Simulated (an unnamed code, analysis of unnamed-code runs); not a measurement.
# Spin states of V_B in MgB2C2 (Pnnm)

Aim: which arrangement of moments on the neighbours of V_B in MgB2C2 (Pnnm) lies lowest at charge 0? Model: a cell of 60 host atoms with 1 B taken out, one relaxed structure.

Calculated with the unnamed code; plane-wave PAW DFT, PBEsol; single point of a defect supercell from a chosen pattern of moments, total moment held; PAW set soft_1.

### 1. The structure

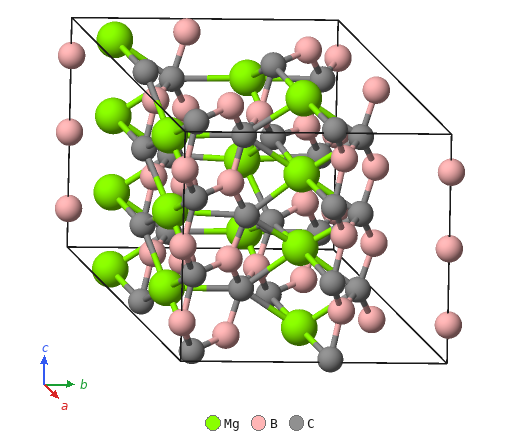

The cell as given, slightly off an axis (magnesium green, boron pink, carbon grey). Bonds to atoms that aren't drawn are left out. Some periodic images of atoms are drawn too.

The cell holds 59 atoms: 12 Mg, 23 B and 24 C. Cell: a = 8.528 Å, b = 8.528 Å, c = 8.298 Å, α = 90.0°, β = 90.0°, γ = 65.6°. It derives from MgB2C2 (space group Pnnm). Nearest the centre at fractional (0.307, 0.423, 0.500): C36 at 1.76 Å, C56 at 1.77 Å, C34 at 1.77 Å, Mg21 at 2.16 Å, Mg24 at 2.32 Å, Mg43 at 2.32 Å, B31 at 2.70 Å, B51 at 2.71 Å.

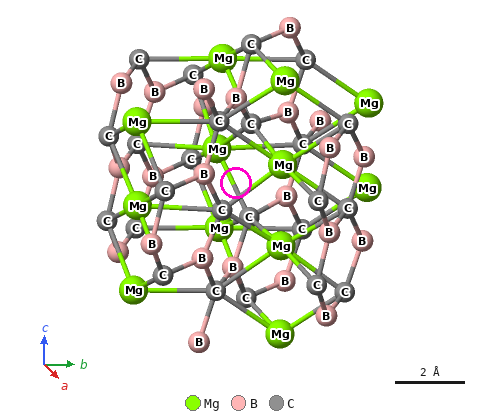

The atoms within 5 Å of the centre. A ring marks the centre wherever it is empty.

The cell's shortest repeat is 8.3 Å.

### 2. The first start

Dangling bonds can carry their moments parallel or opposed, and an SCF tends to stay where it starts, so several patterns are tried without symmetry.

Starting moments of +1, −1 or 0 μB sit on C36, C56, C34 and Mg21; their sum is held.

Contents of signs.q0_M1.pbesol.0/input.yaml:

```yaml
crystal:
  lattice:
    - [4.61713647, 7.17054466, 0.0]
    - [-4.61713647, 7.17054466, 0.0]
    - [0.0, 0.0, 8.29776874]
  atoms:
    - { symbol: Mg, position: [-0.00991051645, 0.50643699013, 0.16674659153] }
    - { symbol: Mg, position: [0.50145461775, -0.00260530665, 0.16807853978] }
    - { symbol: Mg, position: [0.00163777678, 0.00154964978, 0.00074706009] }
    - { symbol: Mg, position: [0.50194470109, 0.49788127962, 0.00075606593] }
    - { symbol: B, position: [0.30894539587, 0.41699032154, 0.16732071003] }
    - { symbol: B, position: [0.80573704089, 0.9255525672, 0.16745611432] }
    - { symbol: B, position: [0.19592777391, 0.07481283752, 0.16743358809] }
    - { symbol: B, position: [0.69298267954, 0.57182151818, 0.16887437142] }
    - { symbol: B, position: [0.42444763695, 0.80311170407, 0.00075243161] }
    - { symbol: B, position: [0.92527878074, 0.30450514704, 0.00074882771] }
    - { symbol: B, position: [0.07600178607, 0.69593701908, 0.00074418468] }
    - { symbol: B, position: [0.57487321871, 0.19159342251, 0.00075335994] }
    - { symbol: C, position: [0.00323508926, 0.21721891039, 0.16732547287] }
    - { symbol: C, position: [0.50101111915, 0.71545852668, 0.16795413738] }
    - { symbol: C, position: [0.49643522709, 0.27923046612, 0.16627184847] }
    - { symbol: C, position: [0.99697172229, 0.78556873797, 0.16618075508] }
    - { symbol: C, position: [0.2130639514, 0.50639107654, 0.00074623143] }
    - { symbol: C, position: [0.71864947113, 0.00208012972, 0.00074922049] }
    - { symbol: C, position: [0.28377468223, 0.99716284007, 0.00074758551] }
    - { symbol: C, position: [0.78052603806, 0.49597042977, 0.0007511377] }
    - { symbol: Mg, position: [0.03673113787, 0.47270144072, 0.50074439912], spin: 0.0 }
    - { symbol: Mg, position: [0.49824748052, 0.00661685557, 0.50075310798] }
    - { symbol: Mg, position: [-0.00193923369, 0.00293758567, 0.33422942591] }
    - { symbol: Mg, position: [0.48402369584, 0.50319921967, 0.34050510609] }
    - { symbol: B, position: [0.80682621889, 0.92285868669, 0.50074824286] }
    - { symbol: B, position: [0.19580890773, 0.07324696464, 0.50074974003] }
    - { symbol: B, position: [0.69886451441, 0.57373672512, 0.50075025734] }
    - { symbol: B, position: [0.4271506142, 0.80448152204, 0.33476315956] }
    - { symbol: B, position: [0.92520017117, 0.30590097155, 0.33392099321] }
    - { symbol: B, position: [0.07670722228, 0.69550924516, 0.33531959337] }
    - { symbol: B, position: [0.57850515003, 0.19615143274, 0.33420639552] }
    - { symbol: C, position: [0.00343435407, 0.21688914765, 0.50075220173] }
    - { symbol: C, position: [0.50513933983, 0.71795318936, 0.5007536171] }
    - { symbol: C, position: [0.52833275544, 0.28131654389, 0.50075123203], spin: 0.0 }
    - { symbol: C, position: [0.99492817029, 0.78231705374, 0.50073996701] }
    - { symbol: C, position: [0.20825615029, 0.51298787773, 0.31597581517], spin: 0.0 }
    - { symbol: C, position: [0.71881478646, 0.00228226171, 0.33425781953] }
    - { symbol: C, position: [0.28344668892, 0.99725152482, 0.3341004995] }
    - { symbol: C, position: [0.78351245319, 0.49710281224, 0.33452832576] }
    - { symbol: Mg, position: [-0.00984003018, 0.50639468152, 0.83476976421] }
    - { symbol: Mg, position: [0.50145424383, -0.00260117696, 0.83342456387] }
    - { symbol: Mg, position: [-0.00194870058, 0.00294277842, 0.66727390119] }
    - { symbol: Mg, position: [0.48414030826, 0.50316672459, 0.66102731549] }
    - { symbol: B, position: [0.30896075799, 0.41701755972, 0.83416832584] }
    - { symbol: B, position: [0.805731318, 0.92554893381, 0.83403818605] }
    - { symbol: B, position: [0.19592801781, 0.07482104834, 0.8340675303] }
    - { symbol: B, position: [0.69300397739, 0.57184802364, 0.83263258181] }
    - { symbol: B, position: [0.42715538719, 0.80448430476, 0.66674115225] }
    - { symbol: B, position: [0.92521421985, 0.30591710407, 0.66757772951] }
    - { symbol: B, position: [0.07671274678, 0.69551963865, 0.66616272863] }
    - { symbol: B, position: [0.57851242968, 0.19615129457, 0.66729783316] }
    - { symbol: C, position: [0.0032380397, 0.21722782636, 0.83417188392] }
    - { symbol: C, position: [0.50103051079, 0.71547268168, 0.83355028212] }
    - { symbol: C, position: [0.49645716527, 0.27924250786, 0.83523189872] }
    - { symbol: C, position: [0.99697534706, 0.78557560912, 0.83530836548] }
    - { symbol: C, position: [0.20830112334, 0.51301803028, 0.68551518149], spin: 1.0 }
    - { symbol: C, position: [0.718814459, 0.00227976858, 0.6672368514] }
    - { symbol: C, position: [0.28344558801, 0.99724937176, 0.6674020652] }
    - { symbol: C, position: [0.78354795908, 0.49712963218, 0.6669787076] }
  host:
    repeats: [1, 1, 3]
    atoms:
      - { symbol: Mg, position: [0.0, 0.5, 0.5] }
      - { symbol: Mg, position: [0.5, 0.0, 0.5] }
      # ... 18 more atoms of the perfect host
  symmetry: { detect: false }
basis:
  ecutwfc: 420
  xc_grid: 2
hamiltonian:
  xc: pbesol
  pseudopotentials: { kind: paw, paw: { folder: soft_1 }, xc_functional: pbe }
kpoints:
  mp_grid: { grid: [1, 1, 1] }
magnetization:
  spin_polarized: true
  initial_magnetization: 1
  spin_locking: { lock_magnetization: hard }
scf:
  occupations: { method: fermi_dirac, width: 0.01 }
  max_iter: 100
  lower_state_search: "off"
output:
  forces: true
```

Command:

```sh
$ dft run input.yaml --threads 4 --pin off --max-ram 7536MiB --backend cpu --events-out ev --progress --plain --runs-dir out
```

Numbers of over 12 decimals in the logs are rounded to 6 here.

The log of the run:

```text
[... repeated set-up lines and file paths are left out, and long positions are rounded to six places ...]
Engine: dft, aarch64-unknown-linux-gnu
Pseudopotentials: kind: paw
Pseudopotential: Mg, paw, valence charge 10, recommended cutoff 420 eV (normal), soft_1/Mg.paw
Pseudopotential: B, paw, valence charge 3, recommended cutoff 420 eV (normal), soft_1/B.paw
Pseudopotential: C, paw, valence charge 4, recommended cutoff 420 eV (normal), soft_1/C.paw
Functional definition: PBEsol
  exchange = pbesol_x
  correlation = pbesol_c
Crystal: 59 atoms, lattice volume = 549.435 Å³
Basis set: ecut = 420 eV, 10723 PW (Γ), exchange–correlation on 120×120×120 points (8 copies of the dense FFT grid, shifted against one another)
Bands: 202, of which v1, the nominal top of the filled ones, is band 143 counted from 1 (142 counted from 0)
Symmetry: 1 space group operations
k-points: 1
Non-local potential: Mg, projectors of the file, l = 0: 3, l = 1: 2, l = 2: 1
Non-local potential: B, projectors of the file, l = 0: 2, l = 1: 2, l = 2: 1
Non-local potential: C, projectors of the file, l = 0: 2, l = 1: 2, l = 2: 1
PAW form: soft (Blöchl's): semilocal exchange-correlation on the pseudo side does not see the compensation charge
PAW frozen core: Mg, regenerated for the run's functional, and the local potential with it (the file was generated under x = pbe(κ = 0.804, μ = 0.219515), c = pbe(β = 0.066725))
PAW frozen core: B, regenerated for the run's functional, and the local potential with it (the file was generated under x = pbe(κ = 0.804, μ = 0.219515), c = pbe(β = 0.066725))
PAW frozen core: C, regenerated for the run's functional, and the local potential with it (the file was generated under x = pbe(κ = 0.804, μ = 0.219515), c = pbe(β = 0.066725))
PAW one-centre angular grid: Mg, 110 points (default); XC on 64 Gauss nodes
PAW one-centre angular grid: B, 110 points (default); XC on 64 Gauss nodes
PAW one-centre angular grid: C, 110 points (default); XC on 64 Gauss nodes
Initial density: superposition of atomic densities (chi_scale 0.1, normalization cell, long waves kept (reshape's long-wave potential 0.05 eV rms))
Starting moments: Σ|m| = 1 μB on 1 of 59 sites
Initial wavefunctions: pseudopotential atomic-orbital guess
Functional: x = pbesol(κ = 0.804, μ = 0.123457), c = pbesol(β = 0.046)
SCF iter   1: F=—  HF=-32406.549585 eV  |F-HF|=—  |Δ(HF+E_count)|=         —  Δρ=5.35e-2 (↑5.31e-2 ↓5.35e-2)  dr2=7.41e1  dr2_m=2.22e-1  M=1.000 μB ∫|m|=1.182 μB  β_m=0.30  ethr=3.10e-3  ⟨swp⟩=6.0  Hψ=1702  notcnv=0  defer=38
preconditioner: auto → Resta (q_TF=auto, 2.446 Å⁻¹)  ε∞=3.8  [insulator: Δε(μ)=0.496 eV  Ē_g=12.949 eV  σ=0.010 eV  W_gap=1.00  n_scr=148 (ndim 8)  ℏωp=21.8 eV  f_vac=0.000  D(μ)=0.00/eV (n_scr^D=0)  ε∞_Penn≈3.8]
spin=Collinear: Resta preconditioning applied to the charge; magnetization (m = ρ↑ − ρ↓) channel mixes plain (no charge-response kernel on spin).
SCF iter   2: F=—  HF=-32392.027063 eV  |F-HF|=—  |Δ(HF+E_count)|=    1.45e1  Δρ=3.49e-2 (↑3.45e-2 ↓3.49e-2)  dr2=3.09e1  dr2_m=1.36e-1  M=1.000 μB ∫|m|=1.185 μB  β_m=0.55  ethr=3.10e-3  ⟨swp⟩=2.0  Hψ=650  notcnv=0  defer=108
SCF iter   3: F=—  HF=-32381.547635 eV  |F-HF|=—  |Δ(HF+E_count)|=    1.05e1  Δρ=6.90e-3 (↑6.76e-3 ↓6.90e-3)  dr2=1.28e0  dr2_m=1.19e-2  M=1.000 μB ∫|m|=1.173 μB  β_m=0.64  ethr=3.10e-3  ⟨swp⟩=6.0  Hψ=743  notcnv=0  defer=107
SCF iter   4: F=—  HF=-32381.293068 eV  |F-HF|=—  |Δ(HF+E_count)|=   2.55e-1  Δρ=4.05e-3 (↑4.05e-3 ↓2.55e-3)  dr2=4.28e-1  dr2_m=7.17e-3  M=1.000 μB ∫|m|=1.156 μB  β_m=0.59  ethr=4.49e-4  ⟨swp⟩=2.5  Hψ=581  notcnv=0  defer=108
SCF iter   5: F=—  HF=-32381.251952 eV  |F-HF|=—  |Δ(HF+E_count)|=   4.11e-2  Δρ=1.62e-3 (↑1.19e-3 ↓1.62e-3)  dr2=5.95e-2  dr2_m=1.24e-3  M=1.000 μB ∫|m|=1.158 μB  β_m=0.70  ethr=1.50e-4  ⟨swp⟩=3.0  Hψ=467  notcnv=0  defer=108
SCF iter   6: F=—  HF=-32381.256088 eV  |F-HF|=—  |Δ(HF+E_count)|=   4.14e-3  Δρ=7.28e-4 (↑7.28e-4 ↓5.67e-4)  dr2=1.29e-2  dr2_m=5.28e-4  M=1.000 μB ∫|m|=1.153 μB  β_m=0.64  ethr=2.09e-5  ⟨swp⟩=2.5  Hψ=458  notcnv=0  defer=108
SCF iter   7: F=—  HF=-32381.256227 eV  |F-HF|=—  |Δ(HF+E_count)|=   1.39e-4  Δρ=2.64e-4 (↑2.64e-4 ↓2.41e-4)  dr2=7.54e-4  dr2_m=1.68e-4  M=1.000 μB ∫|m|=1.152 μB  β_m=0.82  ethr=4.52e-6  ⟨swp⟩=2.5  Hψ=476  notcnv=0  defer=108
SCF iter   8: F=—  HF=-32381.256890 eV  |F-HF|=—  |Δ(HF+E_count)|=   6.63e-4  Δρ=1.24e-4 (↑1.24e-4 ↓9.46e-5)  dr2=1.71e-4  dr2_m=3.98e-5  M=1.000 μB ∫|m|=1.151 μB  β_m=0.86  ethr=2.65e-7  ⟨swp⟩=2.0  Hψ=493  notcnv=0  defer=108
SCF iter   9: F=—  HF=-32381.256944 eV  |F-HF|=—  |Δ(HF+E_count)|=   5.41e-5  Δρ=6.71e-5 (↑6.71e-5 ↓5.47e-5)  dr2=6.37e-5  dr2_m=1.23e-5  M=1.000 μB ∫|m|=1.150 μB  β_m=0.84  ethr=6.00e-8  ⟨swp⟩=2.0  Hψ=483  notcnv=0  defer=108
SCF iter  10: F=—  HF=-32381.257141 eV  |F-HF|=—  |Δ(HF+E_count)|=   1.96e-4  Δρ=3.81e-5 (↑3.81e-5 ↓2.72e-5)  dr2=9.41e-6  dr2_m=4.47e-6  M=1.000 μB ∫|m|=1.150 μB  β_m=0.92  ethr=2.23e-8  ⟨swp⟩=2.0  Hψ=573  notcnv=0  defer=108
SCF iter  11: F=—  HF=-32381.257149 eV  |F-HF|=—  |Δ(HF+E_count)|=   7.83e-6  Δρ=1.98e-5 (↑1.98e-5 ↓1.31e-5)  dr2=4.71e-6  dr2_m=8.85e-7  M=1.000 μB ∫|m|=1.150 μB  β_m=0.89  ethr=3.30e-9  ⟨swp⟩=2.5  Hψ=486  notcnv=0  defer=108
SCF iter  12: F=—  HF=-32381.257150 eV  |F-HF|=—  |Δ(HF+E_count)|=   1.00e-6  Δρ=7.87e-6 (↑7.87e-6 ↓5.74e-6)  dr2=7.42e-7  dr2_m=1.36e-7  M=1.000 μB ∫|m|=1.150 μB  β_m=0.89  ethr=1.65e-9  ⟨swp⟩=2.0  Hψ=483  notcnv=0  defer=108
SCF iter  13: F=—  HF=-32381.257150 eV  |F-HF|=—  |Δ(HF+E_count)|=   2.85e-7  Δρ=2.27e-6 (↑1.95e-6 ↓2.27e-6)  dr2=1.66e-7  dr2_m=1.06e-9  M=1.000 μB ∫|m|=1.150 μB  β_m=0.77  ethr=2.60e-10  ⟨swp⟩=2.5  Hψ=488  notcnv=0  defer=108
iter 14 did not close the SCF: its close was put off for a magnetic moment that had not settled (scf_convergence_deferred on its scf_iter line)
SCF iter  14: F=-32381.257150 eV  HF=-32381.257150 eV  |F-HF|=2.73e-8  |Δ(HF+E_count)|=   1.47e-8  Δρ=1.58e-6 (↑1.58e-6 ↓5.60e-7)  dr2=4.03e-8  dr2_m=2.45e-9  M=1.000 μB ∫|m|=1.150 μB  β_m=0.71  ethr=3.51e-11  ⟨swp⟩=3.0  Hψ=882  notcnv=0
SCF iter  15: F=-32381.257150 eV  HF=-32381.257150 eV  |F-HF|=1.88e-9  |Δ(HF+E_count)|=   1.84e-9  Δρ=4.47e-7 (↑3.03e-7 ↓4.47e-7)  dr2=4.26e-9  dr2_m=1.43e-10  M=1.000 μB ∫|m|=1.150 μB  ethr=1.41e-11  ⟨swp⟩=1.5  Hψ=870  notcnv=0
SCF 1 converged in 15 iterations: F = -32381.257150 eV  dr2 = 4.26e-9
[...]
SCF converged after 15 iterations
Stability checked in part: among states of this total moment the steps that led to this state did not find it unstable. No probe was made; neither looks for a lower state of another moment (fixed_total_moment; see scf.lower_state_search)
Magnetization: 1.0000 μB (143.0000 up, 142.0000 down)
Absolute magnetization: 1.1520 μB (∫|ρ↑−ρ↓|, with the PAW one-centre terms)
Spin contamination: 0.0048 ħ² per cell (⟨S²⟩ above its minimum at these occupations)
Per-site moments (μB) at R_I (Å): [(0.000988732, 0.930130), (0.000439063, 0.954703), (0.000521964, 0.950954), [... 56 left out ...]
Free energy (F): -32381.257150 eV
Harris-Foulkes:  -32381.257150 eV  (|F-HF|=1.88e-9)
Internal energy: -32381.257150 eV  (E = F + TS)
E sigma→0 (E₀):  -32381.257150 eV
Fermi energy:    8.401747 (↑ 8.548779, ↓ 8.052306) eV
--- Per-component energies (eV) ---
  E_band       = -3712.417164
  E_kinetic    = 4100.457121
  E_local      = -23651.308066  (includes V_loc(G=0)·N_el)
  E_nonlocal   = 3092.013043
  E_hartree    = 8092.194916
  E_xc         = -2201.872586
  E_vxc        = -2701.812523  (∫ρ·V_xc dr)
  E_paw        = -7500.270062  (= ΣΔE_a)
  E_vpaw       = -736.156000  (= ΣTr[D̂ρ^β])
  E_aug_tail   = -0.001064  (compensation charges beyond the density's cutoff)
  E_ewald      = -14314.021561
  E_core_change = 1.551110  (= ΣΔE_core)
  E_smearing   = -0.000000  (= −TS)
  E_closure    = 0.000000  (closes the sum)
  Σ components = -32381.257150   (vs F -32381.257150, Δ=0.00e0)
--- Forces (eV/Å), atoms counted from 1 ---
  atom   1  Mg     0.00065802     0.00103846    -0.00045592
  atom   2  Mg    -0.00027792    -0.00038143     0.00004607
  [... 18 atoms left out ...]
  atom  21  Mg     0.00118211    -0.00081007     0.00083014
  [... 2 atoms left out ...]
  atom  24  Mg    -0.00207896     0.00170480    -0.00093484
  [... 5 atoms left out ...]
  atom  30  B      0.00018810    -0.00123290     0.00194940
  atom  31  B      0.00032757     0.00130382    -0.00196925
  [... 2 atoms left out ...]
  atom  34  C      0.00109356    -0.00173349     0.00091010
  [... 1 atom left out ...]
  atom  36  C     -0.00100244     0.00165544    -0.00087760
  [... 6 atoms left out ...]
  atom  43  Mg    -0.00254435     0.00074305     0.00048530
  [... 6 atoms left out ...]
  atom  50  B      0.00077355    -0.00112577    -0.00168359
  atom  51  B      0.00026190     0.00122131     0.00078576
  [... 4 atoms left out ...]
  atom  56  C     -0.00255484     0.00000725    -0.00053249
  [... 3 atoms left out ...]
  max |Σ_I F_I| component: 1.76e-5 eV/Å
```

Elapsed: 12 s, on 4 threads of Arm Neoverse V1, shared host; peak memory 0.9 GiB; 40 s of CPU time.

### 3. All starts

The runs differ in the starting moments and the total held.

```
functional     start  total (μB)  E = F + TS over the lowest (eV)   C36   C56   C34  Mg21  ∫|m| (μB)
    PBEsol   0 1 0 0           1                            0.000  0.03  0.03  0.17  0.00       1.15
    PBEsol   1 0 0 0           1                            0.000  0.03  0.03  0.17  0.00       1.15
    PBEsol  1 1 0 -1           1                            0.000  0.03  0.03  0.17  0.00       1.15
    PBEsol  1 0 1 -1           1                            0.000  0.03  0.03  0.17  0.00       1.15
    PBEsol   1 0 1 1           3                            1.384  0.20  0.20  0.23  0.01       3.12
    PBEsol   1 1 0 1           3                            1.384  0.20  0.20  0.23  0.01       3.12
```

### 4. Results

- lowest total moment (PBEsol): 1 μB
- next total moment (PBEsol): 3 μB, 1.384 eV higher

What this shows: Under PBEsol the 6 starts end in 2 distinct energies; a total of 1 μB lies lowest, 1.384 eV under 3 μB. In the lowest state the spheres of these neighbours hold 0.23 of the 1 μB, so most of the spin lies outside them or farther off. All runs stand on the structure relaxed at a total moment of 1 μB, which favours that state; relaxing each could change the order of states within some tenths of an eV. Limits: sampling at the zone centre alone can move energies of charged and open-shell states by tenths of an eV or more in cells of this size; the images are only 8.3 Å apart; PBEsol makes the gap too small and tends to spread out bound carriers.

[Logs are printed without paths, hosts, clocks, repeated set-up lines and the standing remarks that a program may print on its own settings, such as how far it seeks lower states.]

[Hosts, paths, dates, database ids (printed as entryN), source tags and the programs' standing remarks are cut or masked in the printed files.]

[For some hosts the program warned that the k-mesh of the response run may be too coarse for force constants and the static dielectric constant; such warnings are not shown here.]
